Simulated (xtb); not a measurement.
**GFN2-xTB run of C3H6O2 (1,3-dioxolane)**

What is the electronic atomisation energy of C3H6O2 (1,3-dioxolane) at GFN2-xTB? 

Program for the calculation: xtb 6.7.1.

8 further runs of the same task are left out: 8 set aside as unsound or not needed.

**Measured values to compare with.**

From CRC Handbook of Chemistry and Physics, for the gas at 298.15 K: atomisation enthalpy 4255.07 kJ/mol.

The runs below are set against these values where they give the same quantity.

### Step 1. Starting point

C3H6O2: 11 atoms, total charge 0, spin state singlet. As SMILES, `C1COCO1`. Geometry: relaxed at PBE0-D4/def2-TZVP. This is one conformer, not always the lowest.

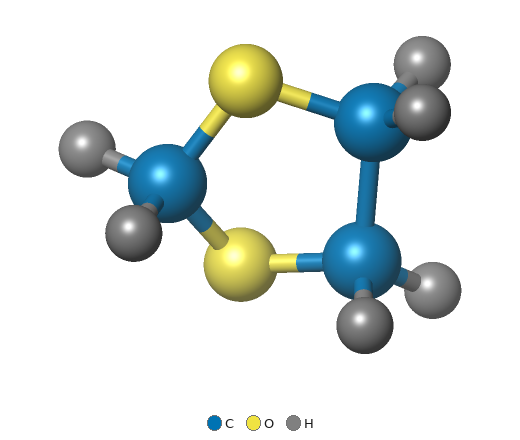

Viewed from a chosen angle; carbon blue, oxygen yellow, hydrogen grey.

### Step 2. Energy and forces at GFN2-xTB

start.xyz

```xyz
11

C      0.01687     1.00781    -0.45133
C     -0.00479    -0.43412    -0.95212
O     -0.58763    -1.13327     0.12761
C     -0.06702    -0.49785     1.25491
O     -0.00365     0.87675     0.96178
H      0.91338     1.54789    -0.76909
H     -0.86839     1.56667    -0.76948
H     -0.61796    -0.58616    -1.83971
H      1.01150    -0.80415    -1.14534
H      0.94392    -0.87791     1.48170
H     -0.73621    -0.66567     2.10108
```

The run is started by

```console
$ xtb --gfn 2 --grad -P 1 -- start.xyz > out.txt 2> xtb.err
```

Output (excerpt; [...] marks lines left out):

```text
* xtb version 6.7.1
[...]
          :  # basis functions                  26          :
[...]
          :  # electrons                        30          :
[...]
          :  Hamiltonian                  GFN2-xTB          :
[...]
          :  net charge                          0          :
          :  unpaired electrons                  0          :
[...]
   *** convergence criteria satisfied after 10 iterations ***
[...]
         ::                     SUMMARY                     ::
         :::::::::::::::::::::::::::::::::::::::::::::::::::::
         :: total energy             -17.604214770901 Eh    ::
         :: gradient norm              0.010958230073 Eh/a0 ::
         :: HOMO-LUMO gap             11.190630909388 eV    ::
         ::.................................................::
         :: SCC energy               -17.744336969469 Eh    ::
         :: -> isotropic ES            0.037785885540 Eh    ::
         :: -> anisotropic ES          0.001629322314 Eh    ::
         :: -> anisotropic XC         -0.001557092055 Eh    ::
         :: -> dispersion             -0.005141523324 Eh    ::
         :: repulsion energy           0.140122198568 Eh    ::
         :: add. restraining           0.000000000000 Eh    ::
         :: total charge              -0.000000000000 e     ::
         :::::::::::::::::::::::::::::::::::::::::::::::::::::
[...]
        15        2.0000           -0.4087641             -11.1230 (HOMO)
        16                          0.0024841               0.0676 (LUMO)
[...]
     #   Z          covCN         q      C6AA      α(0)
     1   6 C        3.745     0.075    19.396     6.282
     2   6 C        3.807     0.076    19.306     6.255
     3   8 O        1.705    -0.312    19.209     5.917
     4   6 C        3.749     0.223    17.181     5.912
     5   8 O        1.702    -0.325    19.436     5.952
     6   1 H        0.924     0.045     2.390     2.418
     7   1 H        0.924     0.050     2.325     2.384
     8   1 H        0.925     0.059     2.213     2.326
     9   1 H        0.923     0.034     2.524     2.485
    10   1 H        0.923     0.018     2.768     2.602
    11   1 H        0.924     0.058     2.221     2.331
[...]
     #   Z sym  total        # sym  WBO       # sym  WBO       # sym  WBO
 ---------------------------------------------------------------------------
     1   6 C    3.952 --     2 C    0.992     5 O    0.977     6 H    0.973
                             7 H    0.972
     2   6 C    3.952 --     1 C    0.992     3 O    0.981     8 H    0.973
                             9 H    0.970
     3   8 O    2.082 --     4 C    0.995     2 C    0.981
     4   6 C    3.930 --     3 O    0.995     5 O    0.978    11 H    0.964
                            10 H    0.958
     5   8 O    2.059 --     4 C    0.978     1 C    0.977
     6   1 H    0.998 --     1 C    0.973
     7   1 H    0.998 --     1 C    0.972
     8   1 H    0.997 --     2 C    0.973
     9   1 H    0.999 --     2 C    0.970
    10   1 H    1.000 --     4 C    0.958
[...]
molecular dipole:
                 x           y           z       tot (Debye)
 q only:        0.266       0.058      -0.474
   full:        0.383       0.023      -0.532       1.668
molecular quadrupole (traceless):
[...]
          | TOTAL ENERGY              -17.604214770901 Eh   |
          | GRADIENT NORM               0.010958230073 Eh/α |
          | HOMO-LUMO GAP              11.190630909388 eV   |
           -------------------------------------------------
[...]
```

Standard error:

```text
normal termination of xtb
```

Run time: 0.03 s. Hardware: 1 thread of Intel Xeon Platinum 8559C (Emerald Rapids), shared host.

### Step 3. The C atom: the energy at GFN2-xTB

coord

```
$coord
      0.000000000000      0.000000000000      0.000000000000  c
$end
```

The run is started by

```console
$ xtb -c 0 --uhf 2 --sp --json -- coord > run.log 2> xtb.err
```

Output (excerpt; [...] marks lines left out):

```text
* xtb version 6.7.1
[...]
          :  # basis functions                   4          :
[...]
          :  # electrons                         4          :
[...]
          :  Hamiltonian                  GFN2-xTB          :
[...]
          :  net charge                          0          :
          :  unpaired electrons                  2          :
[...]
   *** convergence criteria satisfied after 45 iterations ***
[...]
         ::                     SUMMARY                     ::
         :::::::::::::::::::::::::::::::::::::::::::::::::::::
         :: total energy              -1.793296371365 Eh    ::
         :: gradient norm              0.000000000000 Eh/a0 ::
         :: HOMO-LUMO gap              0.000000000000 eV    ::
         ::.................................................::
         :: SCC energy                -1.793296371365 Eh    ::
         :: -> isotropic ES           -0.025000000000 Eh    ::
         :: -> anisotropic ES          0.000000000000 Eh    ::
         :: -> anisotropic XC          0.000000000000 Eh    ::
         :: -> dispersion              0.000000000000 Eh    ::
         :: repulsion energy           0.000000000000 Eh    ::
         :: add. restraining           0.000000000000 Eh    ::
         :: total charge               0.000000000000 e     ::
         :::::::::::::::::::::::::::::::::::::::::::::::::::::
[...]
         3        0.6667           -0.4732266             -12.8772 (HOMO)
         4        0.6667           -0.4732266             -12.8772 (LUMO)
[...]
     #   Z          covCN         q      C6AA      α(0)
     1   6 c        0.000     0.000    49.264    12.336
 Mol. C6AA /au·bohr⁶  :         49.263764
 Mol. C8AA /au·bohr⁸  :       1424.793668
 Mol. α(0) /au        :         12.336204
[...]
molecular dipole:
                 x           y           z       tot (Debye)
 q only:        0.000       0.000       0.000
   full:        0.000       0.000       0.000       0.000
molecular quadrupole (traceless):
[...]
          | TOTAL ENERGY               -1.793296371365 Eh   |
          | GRADIENT NORM               0.000000000000 Eh/α |
          | HOMO-LUMO GAP               0.000000000000 eV   |
           -------------------------------------------------
[...]
```

Standard error:

```text
normal termination of xtb
```

Wall time 0.025 s (1 thread of Intel Xeon Platinum 8559C (Emerald Rapids), shared host).

### Step 4. The H atom: the energy at GFN2-xTB

input.xyz

```xyz
1

H      0.000000     0.000000     0.000000
```

Run the same way, it converges to -0.39348 Eh (log not shown).

### Step 5. The O atom: the energy at GFN2-xTB

input.inp

```
$chrg 0
$spin 2
$end
```

geom.xyz

```xyz
1

O      0.00000000     0.00000000     0.00000000
```

Run the same way, it converges to -3.76761 Eh (log not shown).

### Step 6. What came out

At GFN2-xTB:

| quantity | value |
| --- | --- |
| molecule: total energy | -17.60421 Eh |
| molecule: dipole moment | 1.67 D |
| molecule: HOMO energy | -11.12 eV |
| molecule: LUMO energy | 0.07 eV |
| molecule: HOMO–LUMO gap | 11.19 eV |
| molecule: dispersion energy | -13.50 kJ/mol |
| molecule: largest force on an atom | 0.363 eV/Å |
| molecule: mean polarisability (D4 model) | 44.9 bohr³ |
| C atom: total energy | -1.79330 Eh |
| C atom: dipole moment | 0.00 D |
| C atom: HOMO energy (partly filled) | -12.88 eV |
| C atom: LUMO energy | -12.88 eV |
| C atom: mean polarisability (D4 model) | 12.3 bohr³ |
| H atom: total energy | -0.39348 Eh |
| H atom: dipole moment | 0.00 D |
| H atom: HOMO energy (partly filled) | -10.71 eV |
| H atom: mean polarisability (D4 model) | 5.0 bohr³ |
| O atom: total energy | -3.76761 Eh |
| O atom: dipole moment | 0.00 D |
| O atom: HOMO energy (partly filled) | -15.50 eV |
| O atom: mean polarisability (D4 model) | 5.2 bohr³ |
| electronic atomisation energy | 63.354 eV |

What this shows: The method runs without spin polarisation, so open shells lack the exchange term that lowers high spin: such energies come out too high. The largest force (molecule) is 0.36 eV/Å: the shape isn't a stationary point for this species at this level. Taking the molecule apart into free atoms costs 63.35 eV (1461 kcal/mol), before zero-point energy and without spin-orbit coupling. With the thermal term of GFN1-xTB and the atoms' spin-orbit lowering this is an atomisation enthalpy of 5925 kJ/mol at 298 K; the measured one is 4255 kJ/mol (CRC Handbook of Chemistry and Physics), an error of +1670 kJ/mol. Tight-binding and semi-empirical models aren't fitted to free atoms, so this value can be far from the true one. Mulliken charges (molecule) run from -0.33 on O5 to +0.22 on C4.
